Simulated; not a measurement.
# Pt_Al in AlN (P6_3mc), charge −1

Wanted: the geometry of Pt_Al at charge −1 in AlN (P6_3mc), and the states that it brings. We take a cell of 72 host atoms with 1 Al taken out and 1 Pt put in.

Program: an electronic-structure code. Level of theory: plane-wave PAW DFT, r2SCAN; relaxation and single points of a defect supercell at fixed charge in a uniform background. Results are calculated unless marked as measured.

### 1. The structure

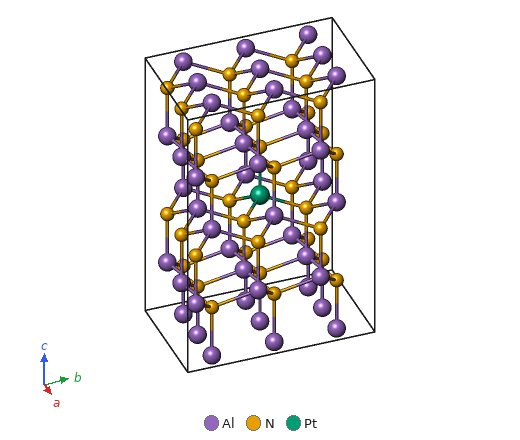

The cell as given, slightly off an axis (aluminium purple, nitrogen orange, platinum teal). Some periodic images of atoms are drawn too.

The cell holds 72 atoms: 35 Al, 36 N and 1 Pt. Cell: a = 9.320 Å, b = 9.320 Å, c = 9.956 Å, α = 90.0°, β = 90.0°, γ = 120.0°. It derives from AlN (space group P6_3mc). Nearest the centre at fractional (0.444, 0.556, 0.500): Pt34 at 0.00 Å, N11 at 1.89 Å, N43 at 1.89 Å, N35 at 1.89 Å, N40 at 1.90 Å, Al9 at 3.07 Å, Al13 at 3.07 Å, Al41 at 3.07 Å. The cell carries charge −1.

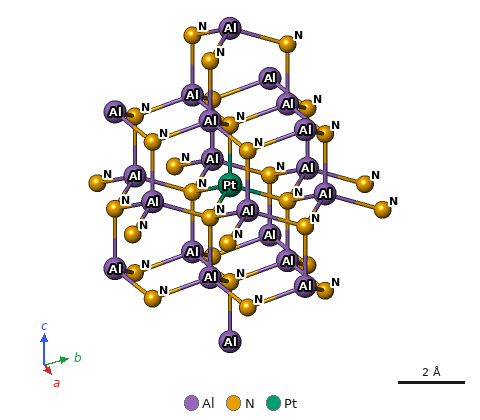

The atoms within 5 Å of the centre.

Structure file:

```xyz
72
Lattice="9.3196 0.0000 0.0000 -4.6598 8.0710 0.0000 0.0000 0.0000 9.9565" Properties=species:S:1:pos:R:3 pbc="T T T"
Al    1.5533    0.8968    2.4852
Al    0.0000    1.7936    4.9743
N     1.5533    0.8968    4.3848
N     0.0000    1.7936    1.8957
Al    1.5533    0.8968    7.4634
Al    0.0000    1.7936    9.9525
N     1.5533    0.8968    9.3631
N     0.0000    1.7936    6.8739
Al    0.0000    3.5871    2.4852
Al   -1.5533    4.4839    4.9743
N     0.0000    3.5871    4.3848
N    -1.5533    4.4839    1.8957
Al    0.0000    3.5871    7.4634
Al   -1.5533    4.4839    9.9525
N     0.0000    3.5871    9.3631
N    -1.5533    4.4839    6.8739
Al   -1.5533    6.2774    2.4852
Al   -3.1065    7.1742    4.9743
N    -1.5533    6.2774    4.3848
N    -3.1065    7.1742    1.8957
Al   -1.5533    6.2774    7.4634
Al   -3.1065    7.1742    9.9525
N    -1.5533    6.2774    9.3631
N    -3.1065    7.1742    6.8739
Al    4.6598    0.8968    2.4852
Al    3.1065    1.7936    4.9743
N     4.6598    0.8968    4.3848
N     3.1065    1.7936    1.8957
Al    4.6598    0.8968    7.4634
Al    3.1065    1.7936    9.9525
N     4.6598    0.8968    9.3631
N     3.1065    1.7936    6.8739
Al    3.1065    3.5871    2.4852
Pt    1.5533    4.4839    4.9743
N     3.1065    3.5871    4.3848
N     1.5533    4.4839    1.8957
Al    3.1065    3.5871    7.4634
Al    1.5533    4.4839    9.9525
N     3.1065    3.5871    9.3631
N     1.5533    4.4839    6.8739
Al    1.5533    6.2774    2.4852
Al    0.0000    7.1742    4.9743
N     1.5533    6.2774    4.3848
N     0.0000    7.1742    1.8957
Al    1.5533    6.2774    7.4634
Al    0.0000    7.1742    9.9525
N     1.5533    6.2774    9.3631
N     0.0000    7.1742    6.8739
Al    7.7663    0.8968    2.4852
Al    6.2130    1.7936    4.9743
N     7.7663    0.8968    4.3848
N     6.2130    1.7936    1.8957
Al    7.7663    0.8968    7.4634
Al    6.2130    1.7936    9.9525
N     7.7663    0.8968    9.3631
N     6.2130    1.7936    6.8739
Al    6.2130    3.5871    2.4852
Al    4.6598    4.4839    4.9743
N     6.2130    3.5871    4.3848
N     4.6598    4.4839    1.8957
Al    6.2130    3.5871    7.4634
Al    4.6598    4.4839    9.9525
N     6.2130    3.5871    9.3631
N     4.6598    4.4839    6.8739
Al    4.6598    6.2774    2.4852
Al    3.1065    7.1742    4.9743
N     4.6598    6.2774    4.3848
N     3.1065    7.1742    1.8957
Al    4.6598    6.2774    7.4634
Al    3.1065    7.1742    9.9525
N     4.6598    6.2774    9.3631
N     3.1065    7.1742    6.8739
```

Known beforehand: the electronic dielectric constant, (4.49, 4.49, 4.72), and the static one, (8.15, 8.15, 9.65), computed on the host (DFPT, PBEsol, on the r2SCAN cell), and a cell off the functional's own equilibrium shifts the ionic part.

The cell's shortest repeat is 9.3 Å.

### 2. Relaxation, r2SCAN

Each atom starts 0.05 Å or so off its site in a random direction: a symmetric start keeps its symmetry, and would miss off-centre moves and Jahn–Teller distortions. Forces are taken at one point at (¼, ¼, ¼). The cell holds 1 electron more than the neutral one, with a uniform background that keeps it neutral on the whole.

The input, qm1.relax/input.yaml:

```yaml
crystal:
  lattice:
    - [3.10652185, 3.0e-08, 0.0]
    - [-1.55326095, 2.69032682, 0.0]
    - [0.0, 0.0, 4.97823886]
  atoms:
    - { symbol: Al, position: [0.66666667, 0.33333333, 0.49920333] }
    - { symbol: Al, position: [0.33333333, 0.66666667, 0.99920333] }
    - { symbol: "N", position: [0.66666667, 0.33333333, 0.88079667] }
    - { symbol: "N", position: [0.33333333, 0.66666667, 0.38079667] }
  supercell: [3, 3, 2]
  defects: [{ substitution: { at: 33, symbol: Pt } }]
total_charge: -1
basis:
  ecutwfc: 500
  xc_grid: 2
hamiltonian:
  xc: r2scan
  pseudopotentials: { kind: paw, paw: { folder: soft_1 } }
kpoints:
  mp_grid: { grid: [1, 1, 1], shift: [0.25, 0.25, 0.25] }
scf:
  occupations: { method: fixed }
  max_iter: 100
output:
  forces: true
  charged_corrections: { epsilon: [4.49, 4.49, 4.72], static_epsilon: [8.15, 8.15, 9.65] }
relax:
  f_tol: 0.02
  max_steps: 80
  random_displacement: { amplitude: 0.05, seed: 7477 }
checkpoint:
  write: "../qm1.relax.run"
  compress: false
  write_wavefunctions: true
  write_every: 100000
```

On the command line:

```sh
$ dft run input.yaml --threads 4 --pin off --max-ram 7536MiB --backend cpu --events-out ev --progress --plain --runs-dir out
```

Numbers of over 12 decimals in the logs are rounded to 6 here.

The program printed:

```text
[... repeated set-up lines and file paths are left out, and long positions are rounded to six places ...]
Engine: dft, aarch64-unknown-linux-gnu
Pseudopotentials: kind: paw
Pseudopotential: Al, paw, valence charge 3, recommended cutoff 500 eV (meta_gga), soft_1/Al.paw
Pseudopotential: N, paw, valence charge 5, recommended cutoff 500 eV (meta_gga), soft_1/N.paw
Pseudopotential: Pt, paw, valence charge 18, recommended cutoff 500 eV (meta_gga), soft_1/Pt.paw
Functional definition: r2SCAN
  parameter k0 = 0.174
  parameter k1 = 0.065
  parameter a1 = 4.9479
  exchange = r2scan_x(k0 = k0, k1 = k1, a1 = a1)
  correlation = r2scan_c
Crystal: 72 atoms, lattice volume = 748.907 Å³
Basis set: ecut = 500 eV, 18913 PW (Γ), exchange–correlation on 144×144×150 points (8 copies of the dense FFT grid, shifted against one another)
Bands: 224, of which v1, the nominal top of the filled ones, is band 152 counted from 1 (151 counted from 0)
Symmetry: 1 space group operations
k-points: 1
Non-local potential: Al, projectors of the file, l = 0: 2, l = 1: 2, l = 2: 1
Non-local potential: N, projectors of the file, l = 0: 2, l = 1: 2, l = 2: 1
Non-local potential: Pt, projectors of the file, l = 0: 3, l = 1: 2, l = 2: 2, l = 3: 1
PAW form: soft (Blöchl's): semilocal exchange-correlation on the pseudo side does not see the compensation charge
PAW frozen core: Al, regenerated for the run's functional (the file was generated under x = pbe(κ = 0.804, μ = 0.219515), c = pbe(β = 0.066725))
PAW frozen core: N, regenerated for the run's functional (the file was generated under x = pbe(κ = 0.804, μ = 0.219515), c = pbe(β = 0.066725))
PAW frozen core: Pt, regenerated for the run's functional (the file was generated under x = pbe(κ = 0.804, μ = 0.219515), c = pbe(β = 0.066725))
PAW one-centre angular grid: Al, 302 points (default); XC on 160 Gauss nodes
PAW one-centre angular grid: N, 302 points (default); XC on 160 Gauss nodes
PAW one-centre angular grid: Pt, 590 points (default); XC on 160 Gauss nodes
Initial density: superposition of atomic densities (chi_scale 0.1, normalization cell, long waves kept (reshape's long-wave potential 0.07 eV rms))
Initial wavefunctions: pseudopotential atomic-orbital guess
Functional: x = r2scan, c = r2scan; τ floored in thin density (d = 2e-4 eV/Å³)
SCF iter   1: F=—  HF=-45435.239363 eV  |F-HF|=—  |Δ(HF+E_count)|=         —  Δρ=1.32e-1  dr2=1.58e2  dr2_τ=1.92e1  ethr=3.10e-3  ⟨swp⟩=6.0  Hψ=841  notcnv=0  defer=70
preconditioner: auto → Resta (q_TF=auto, 2.348 Å⁻¹)  ε∞=3.4  [insulator: Δε(μ)=0.196 eV  Ē_g=15.012 eV  n_scr=162 (ndim 8)  ℏωp=23.3 eV  f_vac=0.000  ε∞_Penn≈3.4]
SCF iter   2: F=—  HF=-45398.015695 eV  |F-HF|=—  |Δ(HF+E_count)|=    3.72e1  Δρ=4.74e-2  dr2=1.17e1  dr2_τ=3.82e0  ethr=3.10e-3  ⟨swp⟩=4.0  Hψ=541  notcnv=0  defer=68
SCF iter   3: F=—  HF=-45401.466095 eV  |F-HF|=—  |Δ(HF+E_count)|=    3.45e0  Δρ=2.95e-2  dr2=4.11e0  dr2_τ=3.87e-1  ethr=3.10e-3  ⟨swp⟩=3.0  Hψ=387  notcnv=0  defer=68
SCF iter   4: F=—  HF=-45402.298938 eV  |F-HF|=—  |Δ(HF+E_count)|=   8.33e-1  Δρ=2.29e-2  dr2=2.69e0  dr2_τ=4.96e-1  ethr=1.35e-3  ⟨swp⟩=3.0  Hψ=389  notcnv=0  defer=68
SCF iter   5: F=—  HF=-45401.873814 eV  |F-HF|=—  |Δ(HF+E_count)|=   4.25e-1  Δρ=1.34e-2  dr2=6.89e-1  dr2_τ=7.36e-2  ethr=8.85e-4  ⟨swp⟩=3.0  Hψ=310  notcnv=0  defer=70
SCF iter   6: F=—  HF=-45401.777022 eV  |F-HF|=—  |Δ(HF+E_count)|=   9.68e-2  Δρ=8.49e-3  dr2=3.21e-1  dr2_τ=3.04e-2  ethr=2.27e-4  ⟨swp⟩=2.0  Hψ=385  notcnv=0  defer=70
SCF iter   7: F=—  HF=-45401.737648 eV  |F-HF|=—  |Δ(HF+E_count)|=   3.94e-2  Δρ=7.29e-3  dr2=1.92e-1  dr2_τ=2.07e-2  ethr=1.05e-4  ⟨swp⟩=3.0  Hψ=311  notcnv=0  defer=70
SCF iter   8: F=—  HF=-45401.734037 eV  |F-HF|=—  |Δ(HF+E_count)|=   3.61e-3  Δρ=4.99e-3  dr2=9.33e-2  dr2_τ=1.67e-2  ethr=6.32e-5  ⟨swp⟩=2.0  Hψ=157  notcnv=0  defer=70
SCF iter   9: F=—  HF=-45401.730660 eV  |F-HF|=—  |Δ(HF+E_count)|=   3.38e-3  Δρ=4.48e-3  dr2=6.89e-2  dr2_τ=3.30e-3  ethr=3.07e-5  ⟨swp⟩=2.0  Hψ=157  notcnv=0  defer=69
SCF iter  10: F=—  HF=-45401.730086 eV  |F-HF|=—  |Δ(HF+E_count)|=   5.74e-4  Δρ=1.72e-3  dr2=1.24e-2  dr2_τ=1.33e-3  ethr=2.27e-5  ⟨swp⟩=1.0  Hψ=232  notcnv=0  defer=70
SCF iter  11: F=—  HF=-45401.732219 eV  |F-HF|=—  |Δ(HF+E_count)|=   2.13e-3  Δρ=7.75e-3  dr2=2.29e-1  dr2_τ=2.52e-2  ethr=4.09e-6  ⟨swp⟩=2.0  Hψ=161  notcnv=0  defer=68  recentre
SCF iter  12: F=—  HF=-45401.729882 eV  |F-HF|=—  |Δ(HF+E_count)|=   2.34e-3  Δρ=9.06e-4  dr2=2.72e-3  dr2_τ=3.13e-4  ethr=4.09e-6  ⟨swp⟩=1.0  Hψ=156  notcnv=0  defer=68
SCF iter  13: F=—  HF=-45401.731065 eV  |F-HF|=—  |Δ(HF+E_count)|=   1.18e-3  Δρ=5.56e-3  dr2=1.07e-1  dr2_τ=1.23e-2  ethr=8.95e-7  ⟨swp⟩=2.0  Hψ=309  notcnv=0  defer=68  recentre
SCF iter  14: F=—  HF=-45401.729328 eV  |F-HF|=—  |Δ(HF+E_count)|=   1.74e-3  Δρ=5.85e-4  dr2=1.35e-3  dr2_τ=1.26e-4  ethr=8.95e-7  ⟨swp⟩=2.0  Hψ=309  notcnv=0  defer=68
SCF iter  15: F=—  HF=-45401.729299 eV  |F-HF|=—  |Δ(HF+E_count)|=   2.82e-5  Δρ=3.23e-4  dr2=4.32e-4  dr2_τ=3.89e-5  ethr=4.43e-7  ⟨swp⟩=1.0  Hψ=156  notcnv=0  defer=68
SCF iter  16: F=—  HF=-45401.729292 eV  |F-HF|=—  |Δ(HF+E_count)|=   7.47e-6  Δρ=2.67e-4  dr2=2.82e-4  dr2_τ=2.79e-5  ethr=1.42e-7  ⟨swp⟩=1.0  Hψ=156  notcnv=0  defer=68
SCF iter  17: F=—  HF=-45401.729288 eV  |F-HF|=—  |Δ(HF+E_count)|=   4.09e-6  Δρ=1.12e-4  dr2=4.82e-5  dr2_τ=4.88e-6  ethr=9.27e-8  ⟨swp⟩=1.0  Hψ=156  notcnv=0  defer=68
SCF iter  18: F=-45401.729284 eV  HF=-45401.729287 eV  |F-HF|=3.16e-6  |Δ(HF+E_count)|=   6.03e-7  Δρ=4.28e-5  dr2=6.70e-6  dr2_τ=7.07e-7  ethr=3.29e-9  ⟨swp⟩=2.0  Hψ=536  notcnv=0
SCF 1 converged in 18 iterations: F = -45401.729284 eV  dr2 = 6.70e-6
  greatest PAW one-centre occupation: 1.000 electrons in one spin orbital (limit 2), on the Pt atom at site 33 (counted from 0), in its partial waves of l = 0
relax step   1: F+E_penalty+E_count = -45401.72928408 eV  Δ(F+E_penalty+E_count) = +0.000e0 eV  max|allowed force component| = 7.827e0 eV/Å  Δτ_max = 0.0000 Å  (18 SCF iters, dr2 threshold 1.00e-5 eV, accepted)
[... the SCF cycles and remarks between the steps are left out from here to the last step ...]
relax step   2: F+E_penalty+E_count = -45405.47881751 eV  Δ(F+E_penalty+E_count) = -3.750e0 eV  max|allowed force component| = 3.004e0 eV/Å  Δτ_max = 0.1726 Å  (13 SCF iters, dr2 threshold 1.00e-4 eV, accepted)
relax step   3: F+E_penalty+E_count = -45406.34414453 eV  Δ(F+E_penalty+E_count) = -8.653e-1 eV  max|allowed force component| = 1.316e0 eV/Å  Δτ_max = 0.2000 Å  (11 SCF iters, dr2 threshold 1.00e-4 eV, accepted)
relax step   4: F+E_penalty+E_count = -45406.43737081 eV  Δ(F+E_penalty+E_count) = -9.323e-2 eV  max|allowed force component| = 1.474e0 eV/Å  Δτ_max = 0.2000 Å  (7 SCF iters, dr2 threshold 1.00e-4 eV, accepted)
relax step   5: F+E_penalty+E_count = -45406.54496839 eV  Δ(F+E_penalty+E_count) = -1.076e-1 eV  max|allowed force component| = 6.643e-1 eV/Å  Δτ_max = 0.1036 Å  (7 SCF iters, dr2 threshold 1.00e-4 eV, accepted)
relax step   6: F+E_penalty+E_count = -45406.59359252 eV  Δ(F+E_penalty+E_count) = -4.862e-2 eV  max|allowed force component| = 4.938e-1 eV/Å  Δτ_max = 0.0714 Å  (5 SCF iters, dr2 threshold 8.96e-5 eV, accepted)
relax step   7: F+E_penalty+E_count = -45406.61500991 eV  Δ(F+E_penalty+E_count) = -2.142e-2 eV  max|allowed force component| = 4.925e-1 eV/Å  Δτ_max = 0.1938 Å  (6 SCF iters, dr2 threshold 4.95e-5 eV, accepted)
relax step   8: F+E_penalty+E_count = -45406.64852057 eV  Δ(F+E_penalty+E_count) = -3.351e-2 eV  max|allowed force component| = 2.323e-1 eV/Å  Δτ_max = 0.0887 Å  (6 SCF iters, dr2 threshold 1.00e-4 eV, accepted)
relax step   9: F+E_penalty+E_count = -45406.57052217 eV  Δ(F+E_penalty+E_count) = +7.800e-2 eV  max|allowed force component| = 8.450e-1 eV/Å  Δτ_max = 0.1718 Å  (7 SCF iters, dr2 threshold 1.20e-5 eV, rejected (line search))
relax step  10: F+E_penalty+E_count = -45406.68725758 eV  Δ(F+E_penalty+E_count) = -3.874e-2 eV  max|allowed force component| = 2.317e-1 eV/Å  Δτ_max = 0.0724 Å  (9 SCF iters, accepted)
relax step  11: F+E_penalty+E_count = -45406.68927609 eV  Δ(F+E_penalty+E_count) = -2.019e-3 eV  max|allowed force component| = 2.371e-1 eV/Å  Δτ_max = 0.0974 Å  (7 SCF iters, dr2 threshold 1.19e-5 eV, accepted)
relax step  12: F+E_penalty+E_count = -45406.69898781 eV  Δ(F+E_penalty+E_count) = -9.712e-3 eV  max|allowed force component| = 1.320e-1 eV/Å  Δτ_max = 0.0372 Å  (5 SCF iters, dr2 threshold 5.59e-5 eV, accepted)
relax step  13: F+E_penalty+E_count = -45406.70081593 eV  Δ(F+E_penalty+E_count) = -1.828e-3 eV  max|allowed force component| = 5.188e-2 eV/Å  Δτ_max = 0.0206 Å  (6 SCF iters, dr2 threshold 5.40e-6 eV, accepted)
relax step  14: F+E_penalty+E_count = -45406.70145760 eV  Δ(F+E_penalty+E_count) = -6.417e-4 eV  max|allowed force component| = 1.180e-2 eV/Å  Δτ_max = 0.0066 Å  (7 SCF iters, dr2 threshold 4.16e-7 eV, accepted)
iter 1 solved again at ethr=1.19e-11 eV; its pass at ethr=3.10e-3 eV (dr2=3.61e-8 eV) is discarded
SCF iter   1: F=—  HF=-45406.701458 eV  |F-HF|=—  |Δ(HF+E_count)|=         —  Δρ=2.50e-6  dr2=3.63e-8  dr2_τ=3.47e-9  ethr=1.19e-11  ⟨swp⟩=1.0  Hψ=515  notcnv=0  defer=65
SCF iter   2: F=-45406.701458 eV  HF=-45406.701458 eV  |F-HF|=2.24e-9  |Δ(HF+E_count)|=   1.38e-9  Δρ=1.18e-6  dr2=7.75e-9  dr2_τ=1.05e-9  ethr=1.19e-11  ⟨swp⟩=3.0  Hψ=532  notcnv=0
SCF 15 converged in 2 iterations: F = -45406.701458 eV  dr2 = 7.75e-9
relax step  15: F+E_penalty+E_count = -45406.70145760 eV  Δ(F+E_penalty+E_count) = -8.979e-9 eV  max|allowed force component| = 1.180e-2 eV/Å  Δτ_max = 0.0000 Å  (2 SCF iters, accepted)
NSCF: frozen V_eff on 1 k-points
the band table was solved once a step of the walk had ended and its energy, with any forces and stress, was formed, with the checks that follow a solve (1175 applications of the Hamiltonian). They found nothing against the state; [...]
iter 1 solved again at ethr=2.54e-12 eV; its pass at ethr=3.10e-3 eV (dr2=7.73e-9 eV) is discarded
SCF iter   1: F=—  HF=-45406.701458 eV  |F-HF|=—  |Δ(HF+E_count)|=         —  Δρ=1.18e-6  dr2=7.74e-9  dr2_τ=1.05e-9  ethr=2.54e-12  ⟨swp⟩=2.0  Hψ=624  notcnv=0
SCF iter   2: F=-45406.701458 eV  HF=-45406.701458 eV  |F-HF|=1.11e-9  |Δ(HF+E_count)|=   2.21e-9  Δρ=7.02e-7  dr2=2.89e-9  dr2_τ=1.75e-10  ethr=2.54e-12  ⟨swp⟩=3.0  Hψ=384  notcnv=0
SCF 16 converged in 2 iterations: F = -45406.701458 eV  dr2 = 2.89e-9
NSCF: frozen V_eff on 1 k-points
the band table was solved once a step of the walk had ended and its energy, with any forces and stress, was formed, with the checks that follow a solve (803 applications of the Hamiltonian). They found nothing against the state; [...]
SCF converged after 2 iterations
Free energy (F): -45406.701458 eV
Harris-Foulkes:  -45406.701458 eV  (|F-HF|=1.11e-9)
Internal energy: -45406.701458 eV  (E = F + TS)
E sigma→0 (E₀):  -45406.701458 eV
Fermi energy:    8.908870 eV
--- Per-component energies (eV) ---
  E_band       = 92.531869
  E_kinetic    = 6275.610880
  E_local      = -10936.106547  (includes V_loc(G=0)·N_el)
  E_nonlocal   = 1772.928450
  E_hartree    = 4239.528305
  E_xc         = -3662.579275
  E_vxc        = -4527.508910  (∫ρ·V_xc dr)
  E_paw        = -30817.159803  (= ΣΔE_a)
  E_vpaw       = -1217.142242  (= ΣTr[D̂ρ^β])
  E_aug_tail   = 0.001117  (compensation charges beyond the density's cutoff)
  E_vtau       = 245.692074  (kinetic-family band-sum trace: ∫τ·v_τ [+ j·A + Jᵃ·Aᵃ] dr)
  E_ewald      = -12275.524851
  E_core_change = -3.399733  (= ΣΔE_core)
  E_smearing   = -0.000000  (= −TS)
  E_closure    = 0.000000  (closes the sum)
  E_deformation_potential = -17.491798  (in the stress; not in F)
  Σ components = -45406.701458   (vs F -45406.701458, Δ=0.00e0)
--- Forces (eV/Å), atoms counted from 1 ---
  atom   1  Al    -0.00066271    -0.00225335    -0.00499927
  atom   2  Al    -0.00040767     0.01100673    -0.00575504
  [... 6 atoms left out ...]
  atom   9  Al    -0.00398833     0.00059811     0.00229373
  [... 1 atom left out ...]
  atom  11  N     -0.01007423    -0.00224685     0.00174534
  [... 1 atom left out ...]
  atom  13  Al    -0.00148409     0.00215169    -0.00223698
  [... 20 atoms left out ...]
  atom  34  Pt    -0.00207997     0.00409260    -0.00867464
  atom  35  N      0.00659145    -0.00742735     0.01189271
  [... 1 atom left out ...]
  atom  37  Al    -0.00609315     0.00264742     0.00070933
  [... 2 atoms left out ...]
  atom  40  N      0.00919613     0.00406975     0.00770443
  atom  41  Al    -0.00319434    -0.00492638    -0.00267771
  [... 1 atom left out ...]
  atom  43  N     -0.00189496    -0.00907156     0.00168778
  [... 1 atom left out ...]
  atom  45  Al     0.00087915    -0.00960042    -0.00124775
  [... 27 atoms left out ...]
  max |Σ_I F_I| component: 6.81e-3 eV/Å
--- Charged-cell corrections in eV (Makov–Payne, q = -1.000 e, ε = [8.150, 8.150, 9.650]) ---
  F (periodic)     = -45406.701458  (uncorrected; the corrections below are reported, never added to it)
  E_corr1          = +0.262777  (monopole, q²α_M/2ε̄L, of the cell on which ε is isotropic)
  F Makov-Payne    = -45406.438680  (F + E_corr1; no measured alignment; for a localised charge, not one spread in a band: unchecked)
  no potential alignment in this run, which stands beside a crystal: run the host's input off dft write-host-input, and read the two finished runs by dft place-levels (neither reads a slab, a wire or a sheet, whose cell leaves a vacuum)
--- Band table (eV) ---
  k-point 0: bands = ["-91.2452", "-45.1824", "-45.0519", "-44.2653", [... 216 left out ...] "18.1268", "18.1791", "18.2427", "18.3258"]
--- Relaxed structure (15 steps of the walk, 14 accepted, 0 SCFs on fresh bases) ---
  F+E_penalty+E_count = -45406.70145760 eV   max|allowed force component| = 1.180e-2 eV/Å
  atoms:
    - { symbol: Al, position: [0.222795, 0.112783, 0.248826] }
    - { symbol: Al, position: [0.113490, 0.223615, 0.500774] }
    [... 6 atoms left out ...]
    - { symbol: Al, position: [0.218323, 0.446303, 0.239303] }
    [... 1 atom left out ...]
    - { symbol: N, position: [0.174803, 0.427212, 0.421238] }
    [... 1 atom left out ...]
    - { symbol: Al, position: [0.226012, 0.443197, 0.747479] }
    [... 20 atoms left out ...]
    - { symbol: Pt, position: [0.395469, 0.505079, 0.502568] }
    - { symbol: N, position: [0.569722, 0.442915, 0.442691] }
    [... 1 atom left out ...]
    - { symbol: Al, position: [0.562059, 0.441929, 0.752879] }
    [... 2 atoms left out ...]
    - { symbol: N, position: [0.454704, 0.554220, 0.705454] }
    - { symbol: Al, position: [0.557188, 0.781264, 0.252007] }
    [... 1 atom left out ...]
    - { symbol: N, position: [0.568513, 0.803323, 0.433222] }
    [... 1 atom left out ...]
    - { symbol: Al, position: [0.559611, 0.779287, 0.746514] }
    [... 27 atoms left out ...]
```

The job ended after 3.6 min (4 threads of Arm Neoverse V1, shared host; peak memory 1.7 GiB).

[end of part 1 of 2]

[Logs are printed without paths, hosts, clocks, repeated set-up lines and the standing remarks that a program may print on its own settings, such as how far it seeks lower states.]

[Hosts, paths, dates, database ids (printed as entryN), source tags and the programs' standing remarks are cut or masked in the printed files.]

[A defect's name tells the site on which it was built; relaxed atoms can leave that site.]

[For some hosts the program warned that the k-mesh of the response run may be too coarse for force constants and the static dielectric constant; such warnings are not shown here.]
